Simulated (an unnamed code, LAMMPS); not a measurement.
# Charge trapping in amorphous 65GeO2-35La2O3 (mol %) (96 atoms): runs compared

Aim: add and remove one electron in amorphous 65GeO2-35La2O3 (mol %) (96 atoms), with atoms held and relaxed, and read trapping energy and localisation.

Computed with the unnamed code: Kohn-Sham DFT, PBE, PAW (set soft_1), plane waves.

In doubt: warnings of the run leave room for a lower electronic state (in some of the runs), so energies may not be the lowest and differences between runs may mislead.

**1. The cell as built**

The cell holds 96 atoms: 17 Ge, 18 La and 61 O. Cell: a = 11.594 Å, b = 11.594 Å, c = 11.594 Å, α = 90.0°, β = 90.0°, γ = 90.0°. 96 atoms (17 Ge, 18 Nd, 61 O) placed at random at 5.25 g/cm³, melted at 5000 K for 10 ps at fixed volume with the Morse and Coulomb pair potential with partial charges (Pedone, Malavasi, Menziani, Cormack and Segre, J. Phys. Chem. B 110, 11780 (2006)). Quenched from 5000 K to 300 K at 20 K/ps and fixed volume, held 10 ps at zero pressure, then minimised at fixed cell. Then Nd was replaced by La and the cell scaled by 1.016 (the potential has no terms for the new elements, so the cell is a start for a DFT relaxation).

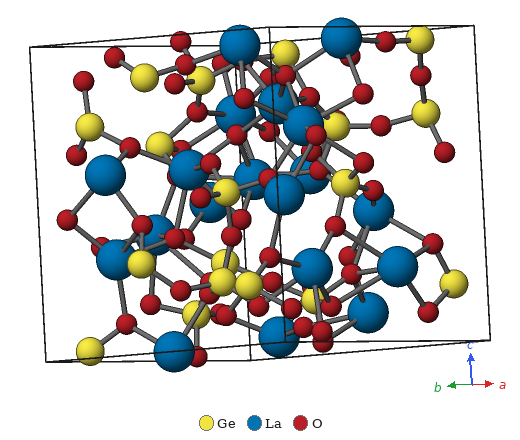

The cell as built. Bonds to atoms that aren't drawn are left out. Some periodic images of atoms are drawn too.

What the set-up can't give: The quench rate of 20 K/ps is orders of magnitude faster than experiment, which tends to freeze in extra defects. The starting topology of bonds comes from the classical model, and needn't be the one that DFT or experiment would give. The Brillouin zone is sampled at Γ only, in a cell whose shortest periodic width is 12 Å. Spin–orbit coupling is left out, which matters for the levels of the heavy elements.

**2. The reference run**

The reference is a single point at the end of the relaxation.

The charged cells start from the geometry of this run, on a uniform background, with spin and a narrow Fermi–Dirac smearing.

Its input, with most atom lines left out:

```yaml
crystal:
  lattice:
    - [11.59409, 0.0, 0.0]
    - [0.0, 11.59409, 0.0]
    - [0.0, 0.0, 11.59409]
  atoms:
    - { symbol: Ge, position: [0.53964, 0.93984, 0.67698] }
    - { symbol: Ge, position: [0.54833, 0.84895, 0.12374] }
    - { symbol: Ge, position: [0.85848, 0.46933, 0.71836] }
    - { symbol: Ge, position: [0.00041, 0.57328, 0.2995] }
    - { symbol: Ge, position: [0.57494, 0.38352, 0.14593] }
    - { symbol: Ge, position: [0.00317, 0.13375, 0.19494] }
    - { symbol: Ge, position: [0.71197, 0.56058, 0.94712] }
    [... atom lines 8 to 96 left out ...]
kpoints:
  mp_grid: { grid: [1, 1, 1] }
hamiltonian:
  xc: pbe
  pseudopotentials: { kind: paw, paw: { folder: soft_1 } }
scf:
  occupations: { method: fixed }
output:
  forces: true
  stress: true
  populations: true
  dos:
    method: { smearing: { sigma: 0.15 } }
    de: 0.1
    projected: { site_lists: { Ge: [Ge], La: [La], O: [O] } }
  eigenvalues: true
  write_density: true
  write_potential: true
  volumetric_format: npy
  elf: true
```

```
free energy per atom   : -2293.9574 eV/atom
r.m.s. force component : 0.0101 eV/Å
pressure               : -0.8673 GPa
```

Filled and empty levels are parted by 2.86 eV (at Γ alone); a semilocal functional tends to put such gaps too low. In a disordered cell it changes from sample to sample, and tail or defect levels can set it.

**3. The runs**

Each row is one run, on 4 threads of Arm Neoverse V1, shared host. The free energy is the program's total, comparable only between runs with the same functional, potentials and atoms; between charge states it hangs on the program's zero of potential.

| run | atoms | outcome | ionic steps, all passes | free energy (eV) | time | host memory (GiB) |
| --- | --- | --- | --- | --- | --- | --- |
| Single point at the start | 96 | converged | - | -220214.931 | 71 s | 2.3 |
| Relaxation | 96 | converged | 14 | -220219.911 | 5.7 min | 2.3 |
| Single point at the relaxed geometry | 96 | converged | - | -220219.911 | 90 s | 2.4 |
| An extra electron, atoms held | 96 | converged | - | -220210.677 | 5.1 min | 4.0 |
| An extra electron, atoms relaxed | 96 | converged | 5 | -220210.762 | 11 min | 4.1 |
| An extra electron, levels at the relaxed geometry | 96 | converged | - | -220210.762 | 2.8 min | 4.0 |
| Neutral at the geometry of the electron | 96 | converged | - | -220219.798 | 79 s | 2.4 |
| An extra hole, atoms held | 96 | converged | - | -220226.075 | 3 min | 4.0 |
| An extra hole, atoms relaxed | 96 | converged | 15 | -220226.494 | 16 min | 4.0 |
| An extra hole, levels at the relaxed geometry | 96 | converged | - | -220226.494 | 3 min | 4.0 |
| Neutral at the geometry of the hole | 96 | converged | - | -220219.001 | 98 s | 2.4 |

In some runs the program notes that starting moments were not kept. Further notices: negative dielectric reading; spin hold released; earlier solves read negative.

Local excerpt of 9 atoms (numbers count through the whole input) about O91, which holds the most spin of the extra hole after relaxation; x, y, z are measured from there.

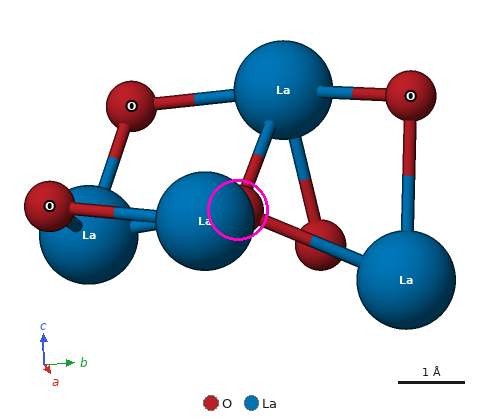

The atoms of the table, within 3.2 Å (arrows a, b, c point along x, y, z); some may hide others; the central atom is ringed.

| atom | x | y | z | distance (Å) | Löwdin charge (e) | moment (μB) |
| --- | --- | --- | --- | --- | --- | --- |
| O91 | 0.00 | 0.00 | 0.00 | 0.00 | -0.47 | 0.43 |
| O69 | -1.50 | 1.47 | -0.97 | 2.31 | -0.48 | 0.33 |
| La30 | 2.19 | -0.83 | 0.37 | 2.37 | 1.00 | 0.02 |
| La21 | -1.27 | -2.12 | -0.56 | 2.53 | 1.03 | 0.00 |
| La19 | -1.94 | 1.02 | 1.38 | 2.59 | 1.00 | 0.00 |
| La28 | 0.66 | 2.46 | -1.07 | 2.77 | 1.12 | 0.00 |
| O59 | 0.72 | -3.00 | 0.39 | 3.11 | -0.61 | 0.00 |
| O88 | -0.04 | 2.69 | 1.63 | 3.15 | -0.63 | 0.00 |
| O94 | -2.75 | -1.21 | 1.06 | 3.18 | -0.56 | 0.00 |

**4. Energies and spread of the extra charge**

Energies are differences within one cell and functional; the shift is the gain plus the neutral cell's energy at the new geometry, that is how much cheaper the vertical process becomes there. The spread is the participation number of the site moments (1/Σw², over the spin inside atomic spheres), with the atom that holds the largest share and the spin that the spheres hold in all.

| carrier | charged less neutral, atoms held (eV) | gain on relaxing (eV) | neutral cell at that geometry, less the reference (eV) | shift of the vertical energy (eV) | spread, atoms held | spread, relaxed |
| --- | --- | --- | --- | --- | --- | --- |
| electron | 9.234 | 0.085 | 0.113 | 0.199 | - | 42; Ge16 6 % of 0.39 μB |
| hole | -6.164 | 0.419 | 0.910 | 1.329 | 14; O91 16 % of 0.88 μB | 3; O91 45 % of 0.95 μB |

**5. Findings**

The extra electron gains 0.085 eV as the atoms relax: it stays spread out at this level. The extra hole gains 0.42 eV as the atoms relax, and its spin goes from about 14 to 3 atoms: the atoms trap it, with the largest share on O91. The O91–O69 distance goes from 2.76 to 2.31 Å. Adding the two vertical energies gives 3.07 eV, against a gap of 2.86 eV in the neutral cell. The zero of the potential cancels in this sum; the excess isn't taken apart here: charging of a small cell, filling of bands on a coarse mesh and the attraction to the background can all enter.

Caveats: Single energies of charged cells hang on the program's zero of potential. In the spin-polarised runs the search for a state of lower energy was switched off. No distortion was seeded, so a trapped state behind a barrier can't be found. Local and semilocal functionals favour spread-out charges, so trapping can be missed. Charged cells carry a uniform background, with no correction for images.

The DFT runs together took 52 min of wall time.

[Logs are printed without paths, hosts, clocks, repeated set-up lines and the standing remarks that a program may print on its own settings, such as how far it seeks lower states.]

[Hosts, paths, dates, database ids (printed as entryN), source tags and the programs' standing remarks are cut or masked in the printed files.]
